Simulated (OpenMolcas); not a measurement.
Fe²⁺: multiconfigurational calculation

- system: Fe²⁺, among 6 point charges of −1 e at 1.89 Å, tetragonal octahedron (D4h), axial distortion 1.01, whose field is part of the energies.
- method: state-averaged SS-CASPT2, IPEA shift 0.25, imaginary shift 0.1 hartree, closed shells 3s 3p correlated, active space 6 electrons in the shell 3d, basis ANO-RCC-VDZP, DKH2 scalar Hamiltonian, spin-orbit coupling by RASSI with atomic mean-field integrals (OpenMolcas)

**The input**
```
&GATEWAY
Coord
1

Fe 0.0 0.0 0.0
Basis=ANO-RCC-VDZP
Group=XYZ
NoMove
AngMom=0.0 0.0 0.0
AMFI
XField
3 Angstrom 0
1.890000 0.000000 0.000000 -1.000000
0.000000 1.890000 0.000000 -1.000000
0.000000 0.000000 1.908900 -1.000000
&SEWARD
&RASSCF
FileOrb=start.orb
Symmetry=1
Spin=5
nActEl=6 0 0
Inactive=3 6
Ras2=5 0
CIRoot=5 5 1
SDav=5
CIMx=300
Iter=120 100
PrWF=0.3
OrbListing=Nothing
MaxOrb=0
>>> COPY $Project.JobIph JOB001
&RASSCF
FileOrb=start.orb
Symmetry=1
Spin=3
nActEl=6 0 0
Inactive=3 6
Ras2=5 0
CIRoot=45 45 1
SDav=45
CIMx=300
Iter=120 100
PrWF=0.3
OrbListing=Nothing
MaxOrb=0
>>> COPY $Project.JobIph JOB002
&RASSCF
FileOrb=start.orb
Symmetry=1
Spin=1
nActEl=6 0 0
Inactive=3 6
Ras2=5 0
CIRoot=50 50 1
SDav=50
CIMx=300
Iter=120 100
PrWF=0.3
OrbListing=Nothing
MaxOrb=0
>>> COPY $Project.JobIph JOB003
&RASSI
NrOfJobIphs=3 5 45 50
1 2 3 4 5
1 2 3 4 5 6 7 8 9 10 11 12 13 14 15 16 17 18 19 20 21 22 23 24 25 26 27
28 29 30 31 32 33 34 35 36 37 38 39 40 41 42 43 44 45
1 2 3 4 5 6 7 8 9 10 11 12 13 14 15 16 17 18 19 20 21 22 23 24 25 26 27
28 29 30 31 32 33 34 35 36 37 38 39 40 41 42 43 44 45 46 47 48 49 50
IphNames
JOB001
JOB002
JOB003
EJob
SpinOrbit
DIPRint=1.0
SOCoupling=1000.0
Subsets=2
Property=9
'ANGMOM' 1 'ANGMOM' 2 'ANGMOM' 3 'MLTPL  1' 1 'MLTPL  1' 2 'MLTPL  1' 3
'AMFI' 1 'AMFI' 2 'AMFI' 3
SOProperty=3
'ANGMOM' 1 'ANGMOM' 2 'ANGMOM' 3
>>> COPY JOB001 $Project.JobIph
&CASPT2
Multistate=5 1 2 3 4 5
NoMult
Frozen=2 3
IPEA=0.25
Imaginary=0.1
MaxIter=60
WThr=0.0 0.3 0.05
PrWF=0.5
NoMix
>>> COPY JOB002 $Project.JobIph
&CASPT2
Multistate=45 1 2 3 4 5 6 7 8 9 10 11 12 13 14 15 16 17 18 19 20 21 22
23 24 25 26 27 28 29 30 31 32 33 34 35 36 37 38 39 40 41 42 43 44 45
NoMult
Frozen=2 3
IPEA=0.25
Imaginary=0.1
MaxIter=60
WThr=0.0 0.3 0.05
PrWF=0.5
NoMix
>>> COPY JOB003 $Project.JobIph
&CASPT2
Multistate=50 1 2 3 4 5 6 7 8 9 10 11 12 13 14 15 16 17 18 19 20 21 22
23 24 25 26 27 28 29 30 31 32 33 34 35 36 37 38 39 40 41 42 43 44 45 46
47 48 49 50
NoMult
Frozen=2 3
IPEA=0.25
Imaginary=0.1
MaxIter=60
WThr=0.0 0.3 0.05
PrWF=0.5
NoMix
```

The file start.orb holds starting orbitals from an earlier step. A driver script formed the levels outside the program, from RASSI's spin-orbit matrix and the CASPT2 energies (for multi-state variants, the effective Hamiltonian), averaged over the components of each term or state. The log and the time are those of the CASPT2 step.

Hardware: 1 thread of Arm Neoverse V1, 24 GiB of memory available, shared host.

Launched with:
```bash
OMP_NUM_THREADS=1 MOLCAS_MEM=1689 MOLCAS_PROJECT=a pymolcas a.inp > a.log  # once for each step of the input, in one work folder
```

**Log (extracts)**
```
--- CASPT2 ---
Orbital specifications:
      -----------------------

      Symmetry species                           1   2
                                                ag  au
      Frozen orbitals                            2   3
      Inactive orbitals                          1   3
      Active orbitals                            5   0
      Secondary orbitals                         7  13
      Deleted orbitals                           0   0
      Number of basis functions                 15  19
Type of calculation                        SS-CASPT2
      Fock operator                              state-specific
      IPEA shift                                 0.25
      Real shift                                 0.00
      Imaginary shift                            0.10
      The input orbitals will be transformed to quasi-canonical
Reference energy:       -1273.8790868345
      E2 (Non-variational):      -0.3398368485
      Shift correction:          -0.0001587687
      E2 (Variational):          -0.3399956172
      Total energy:           -1274.2190824517
      Residual norm:              0.0000004374
      Reference weight:           0.94098
      Contributions to the CASPT2 correlation energy
      Active & Virtual Only:         -0.1108311237
      One Inactive Excited:          -0.1573943126
      Two Inactive Excited:          -0.0716114122
Reference energy:       -1273.8790868345
      E2 (Non-variational):      -0.3398368485
      Shift correction:          -0.0001587687
      E2 (Variational):          -0.3399956172
      Total energy:           -1274.2190824517
      Residual norm:              0.0000004374
      Reference weight:           0.94098
      Contributions to the CASPT2 correlation energy
      Active & Virtual Only:         -0.1108311237
      One Inactive Excited:          -0.1573943126
      Two Inactive Excited:          -0.0716114122
::    CASPT2 Root  1     Total energy:  -1274.21908245
::    CASPT2 Root  2     Total energy:  -1274.21908245
::    CASPT2 Root  3     Total energy:  -1274.21837578
::    CASPT2 Root  4     Total energy:  -1274.19677029
::    CASPT2 Root  5     Total energy:  -1274.19532879
--- CASPT2 ---
Orbital specifications:
      -----------------------

      Symmetry species                           1   2
                                                ag  au
      Frozen orbitals                            2   3
      Inactive orbitals                          1   3
      Active orbitals                            5   0
      Secondary orbitals                         7  13
      Deleted orbitals                           0   0
      Number of basis functions                 15  19
Type of calculation                        SS-CASPT2
      Fock operator                              state-specific
      IPEA shift                                 0.25
      Real shift                                 0.00
      Imaginary shift                            0.10
      The input orbitals will be transformed to quasi-canonical
Reference energy:       -1273.7851134158
      E2 (Non-variational):      -0.3468225343
      Shift correction:          -0.0001561113
      E2 (Variational):          -0.3469786457
      Total energy:           -1274.1320920614
      Residual norm:              0.0000005574
      Reference weight:           0.94044
      Contributions to the CASPT2 correlation energy
      Active & Virtual Only:         -0.1127153797
      One Inactive Excited:          -0.1635318983
      Two Inactive Excited:          -0.0705752563
Reference energy:       -1273.7851134158
      E2 (Non-variational):      -0.3468225289
      Shift correction:          -0.0001561112
      E2 (Variational):          -0.3469786402
      Total energy:           -1274.1320920559
      Residual norm:              0.0000005574
      Reference weight:           0.94044
      Contributions to the CASPT2 correlation energy
      Active & Virtual Only:         -0.1127153735
      One Inactive Excited:          -0.1635318975
      Two Inactive Excited:          -0.0705752579
::    CASPT2 Root  1     Total energy:  -1274.13209206
::    CASPT2 Root  2     Total energy:  -1274.13209206
::    CASPT2 Root  3     Total energy:  -1274.13007145
::    CASPT2 Root  4     Total energy:  -1274.12659209
::    CASPT2 Root  5     Total energy:  -1274.12534612
::    CASPT2 Root  6     Total energy:  -1274.12534612
::    CASPT2 Root  7     Total energy:  -1274.11977993
::    CASPT2 Root  8     Total energy:  -1274.12193961
::    CASPT2 Root  9     Total energy:  -1274.12193961
::    CASPT2 Root 10     Total energy:  -1274.11254492
::    CASPT2 Root 11     Total energy:  -1274.11254683
::    CASPT2 Root 12     Total energy:  -1274.11678270
::    CASPT2 Root 13     Total energy:  -1274.11634921
::    CASPT2 Root 14     Total energy:  -1274.11634921
::    CASPT2 Root 15     Total energy:  -1274.11048270
::    CASPT2 Root 16     Total energy:  -1274.11013372
::    CASPT2 Root 17     Total energy:  -1274.11013372
::    CASPT2 Root 18     Total energy:  -1274.10510533
::    CASPT2 Root 19     Total energy:  -1274.09871585
::    CASPT2 Root 20     Total energy:  -1274.09871585
::    CASPT2 Root 21     Total energy:  -1274.09898957
::    CASPT2 Root 22     Total energy:  -1274.10204942
::    CASPT2 Root 23     Total energy:  -1274.10204942
::    CASPT2 Root 24     Total energy:  -1274.10216445
::    CASPT2 Root 25     Total energy:  -1274.09148854
::    CASPT2 Root 26     Total energy:  -1274.09064817
::    CASPT2 Root 27     Total energy:  -1274.08319208
::    CASPT2 Root 28     Total energy:  -1274.07630282
::    CASPT2 Root 29     Total energy:  -1274.07587008
::    CASPT2 Root 30     Total energy:  -1274.07587008
--- CASPT2 ---
Orbital specifications:
      -----------------------

      Symmetry species                           1   2
                                                ag  au
      Frozen orbitals                            2   3
      Inactive orbitals                          1   3
      Active orbitals                            5   0
      Secondary orbitals                         7  13
      Deleted orbitals                           0   0
      Number of basis functions                 15  19
Type of calculation                        SS-CASPT2
      Fock operator                              state-specific
      IPEA shift                                 0.25
      Real shift                                 0.00
      Imaginary shift                            0.10
      The input orbitals will be transformed to quasi-canonical
Reference energy:       -1273.7474922810
      E2 (Non-variational):      -0.3424179608
      Shift correction:          -0.0001362592
      E2 (Variational):          -0.3425542200
      Total energy:           -1274.0900465010
      Residual norm:              0.0000000931
      Reference weight:           0.94377
      Contributions to the CASPT2 correlation energy
      Active & Virtual Only:         -0.1108834779
      One Inactive Excited:          -0.1608788209
      Two Inactive Excited:          -0.0706556620
Reference energy:       -1273.7380162307
      E2 (Non-variational):      -0.3449032606
      Shift correction:          -0.0001453732
      E2 (Variational):          -0.3450486338
      Total energy:           -1274.0830648644
      Residual norm:              0.0000002554
      Reference weight:           0.94203
      Contributions to the CASPT2 correlation energy
      Active & Virtual Only:         -0.1107111533
      One Inactive Excited:          -0.1660890105
      Two Inactive Excited:          -0.0681030968
::    CASPT2 Root  1     Total energy:  -1274.09004650
::    CASPT2 Root  2     Total energy:  -1274.08306486
::    CASPT2 Root  3     Total energy:  -1274.08306486
::    CASPT2 Root  4     Total energy:  -1274.08268510
::    CASPT2 Root  5     Total energy:  -1274.07698087
::    CASPT2 Root  6     Total energy:  -1274.07698087
::    CASPT2 Root  7     Total energy:  -1274.07649634
::    CASPT2 Root  8     Total energy:  -1274.07031155
::    CASPT2 Root  9     Total energy:  -1274.07065458
::    CASPT2 Root 10     Total energy:  -1274.07153801
::    CASPT2 Root 11     Total energy:  -1274.06275303
::    CASPT2 Root 12     Total energy:  -1274.06239523
::    CASPT2 Root 13     Total energy:  -1274.06108048
::    CASPT2 Root 14     Total energy:  -1274.06108048
::    CASPT2 Root 15     Total energy:  -1274.06340117
::    CASPT2 Root 16     Total energy:  -1274.06340117
::    CASPT2 Root 17     Total energy:  -1274.06599573
::    CASPT2 Root 18     Total energy:  -1274.05295185
::    CASPT2 Root 19     Total energy:  -1274.05252369
::    CASPT2 Root 20     Total energy:  -1274.04849144
::    CASPT2 Root 21     Total energy:  -1274.04829823
::    CASPT2 Root 22     Total energy:  -1274.04829823
::    CASPT2 Root 23     Total energy:  -1274.04074127
::    CASPT2 Root 24     Total energy:  -1274.05118174
::    CASPT2 Root 25     Total energy:  -1274.05057609
::    CASPT2 Root 26     Total energy:  -1274.05057609
::    CASPT2 Root 27     Total energy:  -1274.03014911
::    CASPT2 Root 28     Total energy:  -1274.02983893
::    CASPT2 Root 29     Total energy:  -1274.01248577
::    CASPT2 Root 30     Total energy:  -1274.00751910
```

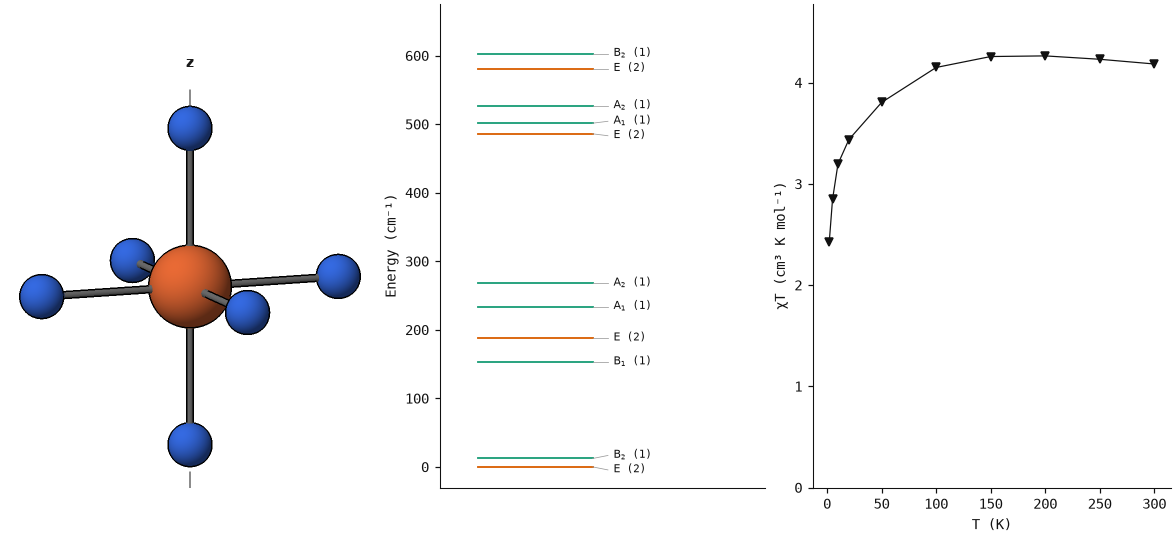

Fe²⁺ (3d⁶) among 6 point charges of −1 e at 1.89 Å, arranged as: tetragonal octahedron (D4h), axial distortion 1.01, with its levels and susceptibility. Labels give the representation in O, Td, D4 or D3 as the site allows (double group for half-integer spin) where it could be assigned and, in brackets, the degeneracy; spin-free states, where drawn, share the zero of the spin-orbit levels. Powder susceptibility by Van Vleck's formula. The ground level is E, doubly degenerate, 100 % from states of spin multiplicity 5. Its principal g values are 0.00, 0.00 and 8.20, easy-axis. The next level lies at 12 cm⁻¹ (B₂). χT is 2.42 cm³ K mol⁻¹ at 2 K and 4.18 at 300 K, an effective moment of 5.79 μB.

**Results in brief**

| quantity | value |
| --- | --- |
| outcome | converged |
| energy of the lowest spin-free term | −1274.21908 hartree |
| energy of the lowest spin-orbit level | −1274.22052 hartree |
| CASPT2 correlation energy | −0.3400 hartree |
| largest spread among components of a term | 0.0 cm⁻¹ |
| lowest reference weight | 0.929 |
| wall time | 6.3 s |

**Notes**

Caveats: point charges lack covalency, field too small at true ligand charges; small active space favours high spin, ground spin may be wrong.
